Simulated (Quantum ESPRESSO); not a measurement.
# MgS: infrared lines

Niningerite (MgS, space group Fm3̄m, No. 225), with a = 5.231 Å. Zone-centre modes computed with PBE in Quantum ESPRESSO (a plane-wave cutoff of 1143 eV and 8 × 8 × 8 k-points), at the computed lattice constants. Each line is drawn with a width of 12 cm⁻¹, chosen for the plot; the lines are those of transverse modes, and the longitudinal ones of polar modes lie higher.

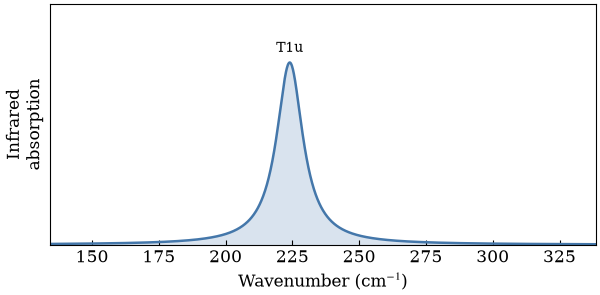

With two atoms in the primitive cell there are 3 optical modes. The two transverse ones lie at 224.0 cm⁻¹; the longitudinal one is lifted by its electric field.

Measured cost of this study's runs, whether or not they are used above (PBE, MgS, 2 atoms, k-mesh 8×8×8, cutoff 84 Ry), on shared hosts:

| program | run | hardware | wall time |
| --- | --- | --- | --- |
| Quantum ESPRESSO's pw.x | SCF | 2 MPI ranks of Arm Neoverse N1 | 21 s |
| Quantum ESPRESSO's ph.x | phonons by linear response | 2 MPI ranks of Arm Neoverse N1 | 7.6 min |
| Quantum ESPRESSO's dynmat.x | zone-centre modes, IR and Raman | 1 thread of Arm Neoverse N1 | 0.47 s |

Each time is that of one step. Some steps read the files of earlier runs, which need not all be listed here.

[This study's Quantum ESPRESSO runs used version 7.5.]
